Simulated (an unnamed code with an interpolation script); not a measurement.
# Density of states of Al₂O₃: LDA and G₀W₀

Corundum (Al₂O₃) (space group R3̄c, No. 167); a = 4.761 Å and c = 12.996 Å. LDA levels and G₀W₀ quasiparticle levels, both computed with an electronic-structure code and interpolated to a dense mesh through Wannier functions; each level is drawn as a Gaussian (σ = 0.22 eV), and only the bands next to the gap are shown, the empty ones as far up as the interpolation can be trusted.

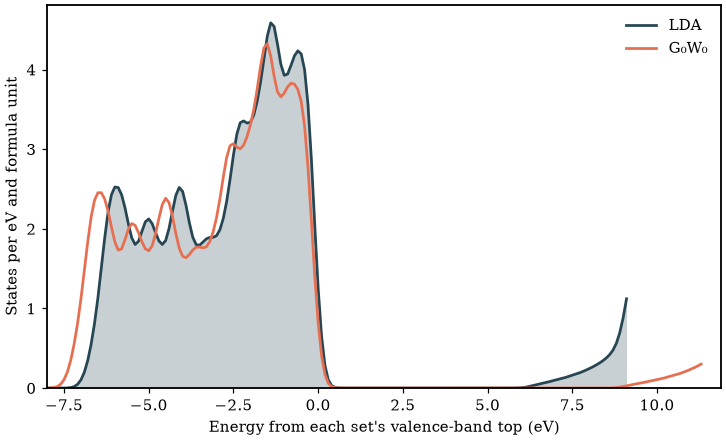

The quasiparticle correction widens the gap from 6.16 to 8.91 eV. The filled bands in the plot are 6.98 eV wide in LDA and 7.48 eV in G₀W₀. Basis and mesh are finite, so the G₀W₀ gap isn't fully converged. It also depends on the LDA levels that it starts from.

Measured cost of this study's runs, whether or not they are used above (LDA, Al2O3, 10 atoms, k-mesh 4×4×4, cutoff 420 eV), all on 1 × NVIDIA H100 80GB HBM3 (shared by up to 6 runs) with 3 threads of AMD EPYC 7R13 (Zen 3), shared host:

| run | empty bands | screening cutoff | frequencies | wall time |
| --- | --- | --- | --- | --- |
| SCF and Wannier overlaps | – | – | – | 6.8 min |
| G0W0 | 390 | 160 eV | contour deformation | 52 s |
